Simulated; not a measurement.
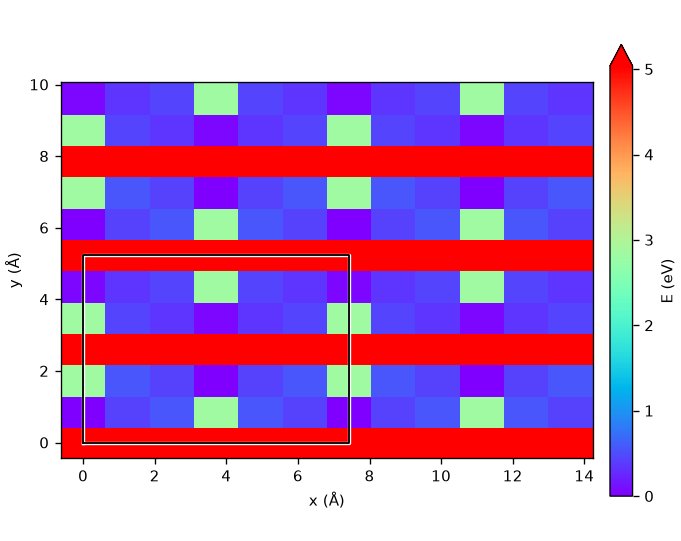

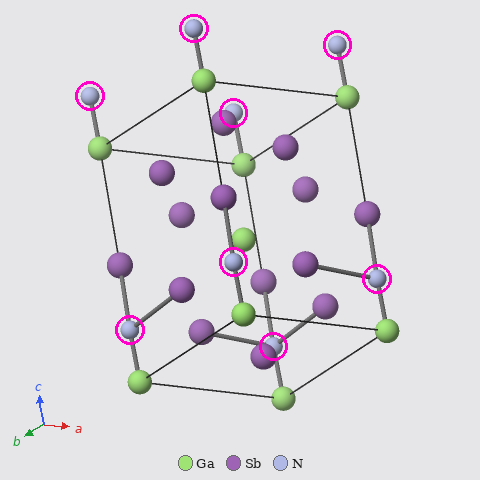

Energy landscape of GaSb₃ (Fm-3m phase) with one N guest (9 atoms in the cell). 
- A guest moved over a lattice plane through the rigid host; the plane is (0 1 1) of the conventional cell, half-way across the widest gap between atomic layers, origin above Ga1.
- Places are given modulo a cell vector. The map is drawn in real space over the plane of the scan.
- Nothing is relaxed (host rigid, guest held in the plane).
- The grid has 6 × 6 points; 12 points were computed and 24 follow by symmetry.
- All energies are given in eV per cell relative to the lowest grid point.
- All numbers below come from DFT PBE, scalar-relativistic, plane waves, PAW. Settings: cutoff 420 eV, k-mesh 6×6×4, gaussian smearing 0.15 eV, no spin polarisation.

Drawn: one coloured cell a grid point, the outline of one cell of the 2 × 2 shown, one colour for all values above the top of the scale. The second picture is the structure at the lowest point; rings mark the moved atoms.

Q: What does the map say about the system?

A: The lowest grid point is at (0/6, 1/6) of the cell vectors [nearest 1 Ga at 1.58 Å]. The same energy is found at (3/6, 2/6) of the cell vectors [nearest 1 Ga at 1.58 Å]. Relaxing all atoms from the lowest point lowers the energy by a further 2.1 eV. The highest grid point, (0/6, 3/6) of the cell vectors [nearest 1 Sb at 1.31 Å], lies 14.2 eV above the lowest.

Each point was launched as `dft run input.yaml --threads 4 --pin off --max-ram 8192MiB --backend cpu --events-out ev --progress --plain --runs-dir out`. Time for the 12 points that were run: 13 min on 4 threads of Arm Neoverse N1, on a shared host.

PAW datasets: the set soft_1.
